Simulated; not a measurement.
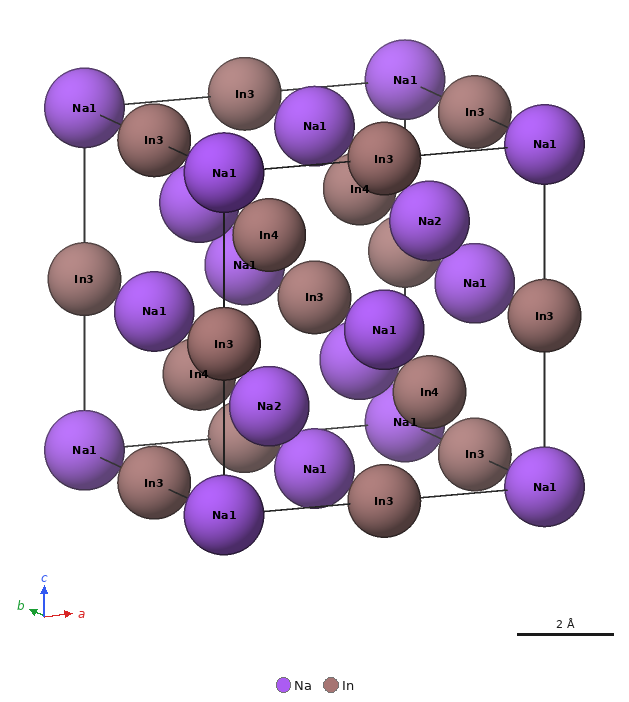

The structure (spheres-only view of the cell 4 times as large as that of the calculation, set on its symmetry axes, seen slightly off an axis; atoms are numbered from 1 in the order of the input).

# Run report: NaIn, single-point calculation

System: NaIn (4 atoms in the cell).
Method: DFT PBE, scalar-relativistic, plane waves, PAW, no spin polarisation.

The structure derives from an entry of the Crystallography Open Database. Figures and captions count atoms from 1; the log counts them from 0 in places.

Input:
```yaml
crystal:
  lattice:
    - [0.0, 3.665999695, 3.665999695]
    - [3.665999695, 0.0, 3.665999695]
    - [3.665999695, 3.665999695, 0.0]
  atoms:
    - { symbol: Na, position: [0.0, 0.0, 0.0] }
    - { symbol: Na, position: [0.25, 0.25, 0.25] }
    - { symbol: In, position: [0.5, 0.5, 0.5] }
    - { symbol: In, position: [0.75, 0.75, 0.75] }
basis:
  ecutwfc: 420
  ecutrho_ratio: 4
kpoints:
  mp_grid: { grid: [8, 8, 8] }
hamiltonian:
  xc: pbe
scf:
  occupations: { method: gaussian, width: 0.05 }
output:
  forces: true
  stress: true
  eigenvalues: true
```

Run on 8 threads of Arm Neoverse V1, 24 GiB of memory available, shared host.

Launch command:
```bash
dft run input.yaml --threads 8 --pin off --max-ram 15360MiB --backend cpu --events-out ev --progress --plain --runs-dir out
```

Output:
```
Engine: dft, aarch64-unknown-linux-gnu
Pseudopotentials: kind: paw
Pseudopotential: Na, paw, valence charge 9, recommended cutoff 420 eV (normal), Na.paw
Pseudopotential: In, paw, valence charge 13, recommended cutoff 420 eV (normal), In.paw
Functional definition: PBE
  parameter kappa = 0.804
  parameter beta = 0.06672455060314922
  exchange = pbe_x(kappa = kappa, mu = beta*pi^2/3)
  correlation = pbe_c(beta = beta)
Crystal: 4 atoms, lattice volume = 98.539 Å³
Basis set: ecut = 420 eV, 1917 PW (Γ), exchange–correlation on 72×72×72 points (8 copies of the dense FFT grid, shifted against one another)
Bands: 27, of which v1, the nominal top of the filled ones, is band 22 counted from 1 (21 counted from 0)
Symmetry: 48 space group operations
Space group: Fd-3m (ITA 227), of the structure as read, at distance tolerance 4.6e-5 Å
k-points: 29 of 512
Non-local potential: Na, projectors of the file, l = 0: 3, l = 1: 2, l = 2: 1
Non-local potential: In, projectors of the file, l = 0: 2, l = 1: 2, l = 2: 2, l = 3: 2
PAW form: soft (Blöchl's): semilocal exchange-correlation on the pseudo side does not see the compensation charge
PAW one-centre angular grid: Na, 110 points (default); XC on 64 Gauss nodes
PAW one-centre angular grid: In, 590 points (default); XC on 64 Gauss nodes
Initial density: superposition of atomic densities (neutral atoms: chi_scale 0, normalization atom), corrected by the library's trained network
Initial wavefunctions: pseudopotential atomic-orbital guess
Functional: x = pbe(κ = 0.804, μ = 0.2195149727645171), c = pbe(β = 0.06672455060314922)
SCF iter   1: F=—  HF=-14169.124912 eV  |F-HF|=—  |Δ(HF+E_count)|=         —  Δρ=8.88e-4  dr2=8.81e-4  ethr=1.77e-3  ⟨swp⟩=6.2  Hψ=3413  notcnv=0
preconditioner: auto → none  [insulator: Δε(μ)=0.082 eV  Ē_g=14.312 eV  σ=0.050 eV  W_gap=0.68  n_scr=14 (ndim 8)  ℏωp=19.8 eV  f_vac=0.000  D(μ)=0.72/eV (n_scr^D=0)  ε∞_Penn≈2.9]
SCF iter   2: F=—  HF=-14169.123162 eV  |F-HF|=—  |Δ(HF+E_count)|=   1.75e-3  Δρ=6.97e-4  dr2=3.23e-4  ethr=2.00e-6  ⟨swp⟩=2.0  Hψ=1675  notcnv=0
SCF iter   3: F=—  HF=-14169.123223 eV  |F-HF|=—  |Δ(HF+E_count)|=   6.05e-5  Δρ=1.79e-4  dr2=4.21e-5  ethr=7.35e-7  ⟨swp⟩=2.0  Hψ=1168  notcnv=0
SCF iter   4: F=—  HF=-14169.123218 eV  |F-HF|=—  |Δ(HF+E_count)|=   4.52e-6  Δρ=3.62e-5  dr2=1.05e-6  ethr=9.56e-8  ⟨swp⟩=2.0  Hψ=1168  notcnv=0
iter 5 did not close the SCF: its close was put off for the readings that it lacked (scf_convergence_deferred on its scf_iter line)
SCF iter   5: F=-14169.123218 eV  HF=-14169.123218 eV  |F-HF|=6.54e-9  |Δ(HF+E_count)|=   9.94e-8  Δρ=6.63e-6  dr2=2.01e-8  ethr=2.40e-9  ⟨swp⟩=2.0  Hψ=1367  notcnv=0
SCF iter   6: F=-14169.123218 eV  HF=-14169.123218 eV  |F-HF|=2.03e-9  |Δ(HF+E_count)|=   1.21e-9  Δρ=2.02e-6  dr2=1.51e-9  ethr=4.57e-11  ⟨swp⟩=4.4  Hψ=2859  notcnv=0
SCF 1 converged in 6 iterations: F = -14169.123218 eV  dr2 = 1.51e-9
  greatest PAW one-centre occupation: 0.999 electrons in one spin orbital (limit 2), on the Na atom at site 1 (counted from 0), in its partial waves of l = 0
SCF converged after 6 iterations
Free energy (F): -14169.123218 eV
Harris-Foulkes:  -14169.123218 eV  (|F-HF|=2.03e-9)
Internal energy: -14169.122371 eV  (E = F + TS)
E sigma→0 (E₀):  -14169.122795 eV
Entropy (-TS):   -0.000847 eV (-0.212 meV/atom)
Fermi energy:    7.430158 eV
--- Per-component energies (eV) ---
  E_band       = -501.590528
  E_kinetic    = 726.712827
  E_local      = -4793.557818  (includes V_loc(G=0)·N_el)
  E_nonlocal   = 962.033766
  E_hartree    = 1792.208121
  E_xc         = -509.952539
  E_vxc        = -300.460498  (∫ρ·V_xc dr)
  E_paw        = -8832.381205  (= ΣΔE_a)
  E_vpaw       = -680.735516  (= ΣTr[D̂ρ^β])
  E_aug_tail   = -0.000021  (compensation charges beyond the density's cutoff)
  E_ewald      = -3514.185504
  E_smearing   = -0.000847  (= −TS)
  E_closure    = 0.000000  (closes the sum)
  Σ components = -14169.123218   (vs F -14169.123218, Δ=0.00e0)
--- Forces (eV/Å), atoms counted from 1 ---
  atom   1  Na    -0.00000000     0.00000000    -0.00000000
  atom   2  Na     0.00000000     0.00000000     0.00000000
  atom   3  In    -0.00000000    -0.00000000    -0.00000000
  atom   4  In    -0.00000000     0.00000000    -0.00000000
  max |Σ_I F_I| component: 1.39e-17 eV/Å
--- Stress (GPa, compression-positive) ---
        1.360809      -0.000000      -0.000000
       -0.000000       1.360809       0.000000
       -0.000000       0.000000       1.360809
  P = ⅓ Tr σ = 1.3608 GPa (13.608 kbar)
--- Band table (eV; the first three rows and the last of 29) ---
  k-point 0: bands = ["-45.5637", "-45.5524", "-17.5085", "-17.5085", "-17.5085", "-17.4623", "-17.4623", "-17.4623", "-7.2061", "-7.2061", "-7.2061", "-7.1803", "-7.1803", "-6.9713", "-6.9713", "-6.9713", "-6.9499", "-6.9499", "-0.5881", "6.8779", "8.0987", "8.0987", "8.0987", "8.9230", "8.9230", "8.9230", "10.5605"]
  k-point 1: bands = ["-45.5634", "-45.5527", "-17.5094", "-17.5094", "-17.5086", "-17.4625", "-17.4614", "-17.4614", "-7.2157", "-7.2157", "-7.2046", "-7.1674", "-7.1674", "-6.9807", "-6.9807", "-6.9738", "-6.9423", "-6.9423", "-0.4629", "5.9410", "7.7631", "7.7631", "7.8042", "9.3169", "9.3169", "9.7055", "11.3526"]
  k-point 2: bands = ["-45.5625", "-45.5536", "-17.5115", "-17.5115", "-17.5089", "-17.4630", "-17.4594", "-17.4594", "-7.2261", "-7.2261", "-7.2007", "-7.1499", "-7.1499", "-6.9927", "-6.9927", "-6.9801", "-6.9335", "-6.9335", "-0.0979", "4.4925", "7.3421", "7.3421", "7.4084", "9.6473", "9.6473", "10.9483", "11.5624"]
  k-point 28: bands = ["-45.5580", "-45.5580", "-17.5203", "-17.5203", "-17.4860", "-17.4860", "-17.4515", "-17.4515", "-7.2572", "-7.2572", "-7.1208", "-7.1208", "-7.0714", "-7.0714", "-7.0369", "-7.0369", "-6.9012", "-6.9012", "2.0029", "2.0029", "5.0059", "5.0059", "9.7548", "9.7548", "10.2538", "10.2538", "14.6008"]
```

Results in brief:

- outcome: converged
- space group (tolerance 0.01 Å): Fd-3m (227)
- electrons treated: 44
- free energy: −14169.1232 eV
- Fermi energy: 7.430 eV
- gap on the k-point mesh: none (metallic)
- pressure: 1.36 GPa
- largest force (length of the vector): under 0.001 eV/Å
- wall time: 1.2 s (CPU time 4.9 s)
- peak memory: 0.48 GiB
